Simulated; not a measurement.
# CH4FMoNO2: one molecule under many settings, part 2 of 2

Gaussian basis; the settings change from run to run. Earlier steps stand in the parts before.

**7. wB97/ANO-RCC-VTZP**

in.yaml reads:

```yaml
crystal:
  periodic: [false, false, false]
  atoms:
    - {symbol: C, position_ang: [-1.218873, -0.832699, -0.947866]}
    - {symbol: N, position_ang: [-0.473146, 0.073728, -0.148973]}
    - {symbol: Mo, position_ang: [0.739904, 0.388344, 1.025890]}
    - {symbol: O, position_ang: [1.421035, -1.089025, 1.428491]}
    - {symbol: O, position_ang: [2.035230, 1.505992, 0.252836]}
    - {symbol: F, position_ang: [-0.077940, 1.184631, 2.497721]}
    - {symbol: H, position_ang: [-0.867632, -1.862365, -0.815675]}
    - {symbol: H, position_ang: [-2.278579, -0.780391, -0.679405]}
    - {symbol: H, position_ang: [-1.127462, -0.560467, -2.004231]}
    - {symbol: H, position_ang: [1.930560, 1.921050, -0.605888]}
basis:
  gaussian: {orbitals: ANO-RCC-VTZP}
hamiltonian: {xc: {name: wB97}}
output: {forces: true}
```

Command:

```bash
$ dft run in.yaml --threads 8 --pin off --events-out ev --progress --plain --max-ram 18278MiB
```

What it wrote, shortened:

```text
Functional definition: wB97
  name "wB97"
  cite "Chai & Head-Gordon, J. Chem. Phys. 128, 084106 (2008) doi:10.1063/1.2834918"
  cite "Becke, J. Chem. Phys. 107, 8554 (1997) doi:10.1063/1.475007"
[...]
  # The coefficients of nought are those of the uniform gas.
[...]
      + integral(e_c_pw_opposite_spin*poly(b97_u_opposite, 1, cos1, cos2, cos3, cos4))
1916 factors; their error is unknown
593 factors; integrals over basis functions are off by at most 2.6e-5 eV
[...]
mean field -119587.85834063 eV, -4394.7727344565 hartree, gradient 7.5e-5 eV, S^2 0.000000; 0 other end points of the search recorded, 0 dependent functions left out
[...]
reference -119587.85832041 eV, -4394.7727337134 hartree; 42, 42 occupied and 232, 232 virtual orbitals, 1916 factors
Total energy: -119587.85832041 eV, -4394.7727337134 hartree
Relativity: scalar
Atom 0 at    -1.218873    -0.832699    -0.947866 Å, force    -0.266696    -0.329563    -0.289441 eV/Å
Atom 1 at    -0.473146     0.073728    -0.148973 Å, force     0.780299     0.487268     0.812547 eV/Å
Atom 2 at     0.739904     0.388344     1.025890 Å, force    -0.369697    -1.120582    -0.582727 eV/Å
Atom 3 at     1.421035    -1.089025     1.428491 Å, force    -0.284179     0.663560    -0.134946 eV/Å
Atom 4 at     2.035230     1.505992     0.252836 Å, force     0.102629     0.161861    -0.116102 eV/Å
Atom 5 at    -0.077940     1.184631     2.497721 Å, force    -0.051172     0.120131     0.184508 eV/Å
Atom 6 at    -0.867632    -1.862365    -0.815675 Å, force    -0.003187     0.030601     0.005914 eV/Å
Atom 7 at    -2.278579    -0.780391    -0.679405 Å, force     0.048166    -0.000417    -0.001889 eV/Å
Atom 8 at    -1.127462    -0.560467    -2.004231 Å, force     0.006444    -0.007006     0.047721 eV/Å
Atom 9 at     1.930560     1.921050    -0.605888 Å, force     0.037393    -0.005854     0.074414 eV/Å
Dipole moment:    -0.297813     0.085129    -0.742484 e Å
```

Run time: 15 s. Hardware: 8 threads of Arm Neoverse V2, shared host; peak memory 1.2 GiB.

Largest force 1.316 eV/Å, dipole 3.86 D.

**8. PBE0/cc-pVTZ-DK**

Set apart from the defaults: charge -1, multiplicity 2, D3(BJ) dispersion.

Edit in.yaml of step 7 so:

```diff
@@ -14,4 +14,6 @@
 basis:
-  gaussian: {orbitals: ANO-RCC-VTZP}
-hamiltonian: {xc: {name: wB97}}
+  gaussian: {orbitals: cc-pVTZ-DK}
+total_charge: -1
+magnetization: {spin_polarized: true, initial_magnetization: 1}
+hamiltonian: {xc: {name: PBE0}, dispersion: d3bj}
 output: {forces: true}
```

Launched as before.

What it wrote, shortened:

```text
Functional definition: PBE0
  name "PBE0"
  cite "Adamo & Barone, J. Chem. Phys. 110, 6158 (1999) doi:10.1063/1.478522"
  cite "Perdew, Burke & Ernzerhof, Phys. Rev. Lett. 77, 3865 (1996) doi:10.1103/PhysRevLett.77.3865"
  parent pbe
[...]
1786 factors; their error is unknown
[...]
mean field -119561.77567097 eV, -4393.8142140259 hartree, gradient 1.4e-5 eV, S^2 0.754094; 7 other end points of the search recorded, 0 dependent functions left out
[...]
reference -119561.77573164 eV, -4393.8142162553 hartree; 43, 42 occupied and 240, 241 virtual orbitals, 1786 factors
Total energy: -119561.97821590 eV, -4393.8216574148 hartree
Relativity: scalar
Atom 0 at    -1.218873    -0.832699    -0.947866 Å, force     0.481317     0.447291     0.524783 eV/Å
Atom 1 at    -0.473146     0.073728    -0.148973 Å, force    -2.592196     0.710212    -2.368496 eV/Å
Atom 2 at     0.739904     0.388344     1.025890 Å, force    -0.311797    -0.914460     0.141662 eV/Å
Atom 3 at     1.421035    -1.089025     1.428491 Å, force     1.972251    -2.234306     1.158942 eV/Å
Atom 4 at     2.035230     1.505992     0.252836 Å, force     1.873409     1.859975    -0.815048 eV/Å
Atom 5 at    -0.077940     1.184631     2.497721 Å, force    -0.963843     1.101665     1.759783 eV/Å
Atom 6 at    -0.867632    -1.862365    -0.815675 Å, force    -0.092889    -0.356005    -0.108686 eV/Å
Atom 7 at    -2.278579    -0.780391    -0.679405 Å, force    -0.171449    -0.118620    -0.070863 eV/Å
Atom 8 at    -1.127462    -0.560467    -2.004231 Å, force    -0.101357    -0.135369    -0.222989 eV/Å
Atom 9 at     1.930560     1.921050    -0.605888 Å, force    -0.093446    -0.360382     0.000912 eV/Å
Dipole moment:    -0.203198     0.174500    -0.430351 e Å
```

It took 29 s on 8 threads of Arm Neoverse V2, shared host; peak memory 2 GiB.

Largest force 3.582 eV/Å, ⟨S²⟩ 0.754.

**9. PBE0-DH/ANO-RCC-VTZP**

Options: atoms shaken by 0.03 Å, high accuracy, the search for lower states set to off.

in.yaml reads:

```yaml
crystal:
  periodic: [false, false, false]
  atoms:
    - {symbol: C, position_ang: [-1.182156, -0.874497, -0.862663]}
    - {symbol: N, position_ang: [-0.485023, 0.089044, -0.183926]}
    - {symbol: Mo, position_ang: [0.771022, 0.396738, 1.040266]}
    - {symbol: O, position_ang: [1.415190, -1.046740, 1.448968]}
    - {symbol: O, position_ang: [1.983144, 1.504327, 0.280793]}
    - {symbol: F, position_ang: [-0.060753, 1.125854, 2.504500]}
    - {symbol: H, position_ang: [-0.894481, -1.891913, -0.818327]}
    - {symbol: H, position_ang: [-2.267467, -0.767874, -0.676848]}
    - {symbol: H, position_ang: [-1.127392, -0.574341, -1.961116]}
    - {symbol: H, position_ang: [1.889057, 1.894947, -0.579793]}
basis:
  gaussian: {orbitals: ANO-RCC-VTZP}
hamiltonian: {xc: {name: PBE0-DH}}
accuracy: high
scf: {lower_state_search: off}
output: {forces: true}
```

The command is unchanged.

What it wrote, shortened:

```text
Functional definition: PBE0-DH
  name "PBE0-DH"
  cite "Brémond & Adamo, J. Chem. Phys. 135, 024106 (2011) doi:10.1063/1.3604569"
  cite "Perdew, Burke & Ernzerhof, Phys. Rev. Lett. 77, 3865 (1996) doi:10.1103/PhysRevLett.77.3865"
[...]
5336 factors; integrals over basis functions are off by at most 4.6e-9 eV
[...]
mean field -119550.51891238 eV, -4393.4005357777 hartree, gradient 6.6e-8 eV, S^2 0.000000; 0 other end points of the search recorded, 0 dependent functions left out
19 core orbitals not correlated: weight in the atoms' cores, before any rotation towards them, 1.000 or more for the frozen orbitals, at most 0.000 for the correlated occupied ones
reference -119550.51891653 eV, -4393.4005359304 hartree; 23, 23 occupied and 232, 232 virtual orbitals, 5336 factors
second order -60.20848373 eV of doubles, -0.00000000 eV of singles
[...]
Atom 1 at    -0.485023     0.089044    -0.183926 Å, force     2.517045     0.940988     2.841546 eV/Å
Atom 2 at     0.771022     0.396738     1.040266 Å, force    -3.762021    -0.125475    -1.654353 eV/Å
Atom 3 at     1.415190    -1.046740     1.448968 Å, force     1.021419    -1.861657     0.443531 eV/Å
Atom 4 at     1.983144     1.504327     0.280793 Å, force     1.534492     1.123487    -0.613233 eV/Å
Atom 5 at    -0.060753     1.125854     2.504500 Å, force    -0.273008     0.424302     0.583604 eV/Å
Atom 6 at    -0.894481    -1.891913    -0.818327 Å, force     0.603058    -1.005715     0.574688 eV/Å
Atom 7 at    -2.267467    -0.767874    -0.676848 Å, force     0.417876    -0.263858     0.246145 eV/Å
Atom 8 at    -1.127392    -0.574341    -1.961116 Å, force    -0.021590    -0.570269     0.993455 eV/Å
Atom 9 at     1.889057     1.894947    -0.579793 Å, force     0.027340     0.162143    -0.223292 eV/Å
Dipole moment:    -0.133904     0.091251    -0.666697 e Å
Checks for a lower state left out: starts, cluster_reference, orbital_swaps, neighbouring_geometries, increment
```

Run time: 4 min. Hardware: 8 threads of Arm Neoverse V2, shared host; peak memory 3.6 GiB.

Largest force 4.112 eV/Å, dipole 3.30 D.

**10. B97M-V/cc-pVTZ-DK**

Set apart from the defaults: a point charge of 1.00 e beside it.

in.yaml reads:

```yaml
crystal:
  periodic: [false, false, false]
  atoms:
    - {symbol: C, position_ang: [-1.218873, -0.832699, -0.947866]}
    - {symbol: N, position_ang: [-0.473146, 0.073728, -0.148973]}
    - {symbol: Mo, position_ang: [0.739904, 0.388344, 1.025890]}
    - {symbol: O, position_ang: [1.421035, -1.089025, 1.428491]}
    - {symbol: O, position_ang: [2.035230, 1.505992, 0.252836]}
    - {symbol: F, position_ang: [-0.077940, 1.184631, 2.497721]}
    - {symbol: H, position_ang: [-0.867632, -1.862365, -0.815675]}
    - {symbol: H, position_ang: [-2.278579, -0.780391, -0.679405]}
    - {symbol: H, position_ang: [-1.127462, -0.560467, -2.004231]}
    - {symbol: H, position_ang: [1.930560, 1.921050, -0.605888]}
basis:
  gaussian: {orbitals: cc-pVTZ-DK, point_charges: [{charge: 1.00, position_ang: [5.979, -0.252, -0.733]}]}
hamiltonian: {xc: {name: B97M-V}}
```

Same command.

What it wrote, shortened:

```text
Functional definition: B97M-V
  name "B97M-V"
  cite "Mardirossian & Head-Gordon, J. Chem. Phys. 142, 074111 (2015) doi:10.1063/1.4907719"
  cite "Becke, J. Chem. Phys. 107, 8554 (1997) doi:10.1063/1.475007"
  cite "Vydrov & Van Voorhis, J. Chem. Phys. 133, 244103 (2010) doi:10.1063/1.3521275"
  # Of w^i u^j: cxij and so on, Table III.
[...]
  gx(w, u) = cx00 + cx01*u + cx02*u^2 + (cx10 + cx11*u)*w
  gss(w, u) = css00 + css02*u^2 + css10*w + (css32*w^3 + css42*w^4)*u^2
  gos(w, u) = cos00 + cos01*u + cos03*u^3 + cos10*w + cos32*w^3*u^2
[...]
      + integral(e_c_pw_mod_opposite_spin*gos(b97_w_opposite, b97_u_opposite)) + vv10(b, c)
1663 factors; their error is unknown
[...]
mean field -119556.21285412 eV, -4393.6097842774 hartree, gradient 5.4e-5 eV, S^2 0.000000; 0 other end points of the search recorded, 0 dependent functions left out
reference -119556.21296780 eV, -4393.6097884549 hartree; 42, 42 occupied and 241, 241 virtual orbitals, 1663 factors
Total energy: -119556.21296780 eV, -4393.6097884549 hartree
Relativity: scalar
```

It took 11 s on 8 threads of Arm Neoverse V2, shared host; peak memory 0.65 GiB.

**11. The runs in one table**

| level | charge | multiplicity | geometry | functions | energy (eV) | time |
| --- | --- | --- | --- | --- | --- | --- |
| LC-wPBE/def2-TZVPP | 0 | 1 | relaxed | 267 | -11262.073 | 10 s |
| rPW86-PBE/def2-TZVPD | 0 | 1 | relaxed | 270 | -11289.552 | 1.7 s |
| wB97/ANO-RCC-VTZP | 0 | 1 | relaxed | 274 | -119587.858 | 28 s |
| PBE0-DH/ANO-RCC-VTZP | 0 | 1 | relaxed | 274 | -119558.423 | 21 s |
| wB97/x2c-TZVPPall | 1 | 2 | shaken | 290 | -119578.503 | 29 s |
| wB97/ANO-RCC-VTZP | 0 | 1 | relaxed | 274 | -119587.858 | 15 s |
| PBE0/cc-pVTZ-DK | -1 | 2 | relaxed | 283 | -119561.978 | 29 s |
| PBE0-DH/ANO-RCC-VTZP | 0 | 1 | shaken | 274 | -119558.045 | 4 min |
| B97M-V/cc-pVTZ-DK | 0 | 1 | relaxed, point charge | 283 | -119556.213 | 11 s |

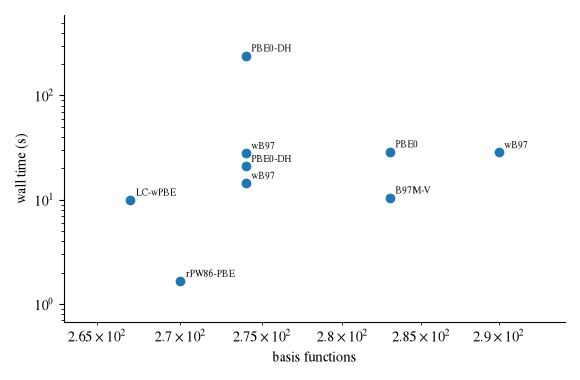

Wall time against the number of basis functions (shared host).

**12. Results**

What follows sums up all 2 parts.

```
                                         quantity                        value
                                             runs                            9
                                         quickest  rPW86-PBE/def2-TZVPD, 1.7 s
                                          slowest  PBE0-DH/ANO-RCC-VTZP, 4 min
spread of total energies, same state and geometry                  108325.8 eV
                  dipole, same state and geometry               3.64 to 3.86 D
```

**Reading.** Run time spans a factor of 144, from rPW86-PBE/def2-TZVPD to PBE0-DH/ANO-RCC-VTZP. The jobs differ in tasks and options as well as level. Total energies at one charge and spin differ by 108326 eV between levels, so only differences within one level mean anything. Some of these runs are scalar-relativistic and others not, which shifts the totals of all-electron atoms past neon by eV; core potentials, where a basis has them, take the core out of the total altogether. At the PBE0-D4/def2-TZVP geometry and in the same state, runs without warnings or point charges leave forces up to 2.12 eV/Å (rPW86-PBE/def2-TZVPD), against 4.1 eV/Å where the atoms were moved. At that geometry and state the dipole changes by 6 % between the lowest and highest value.
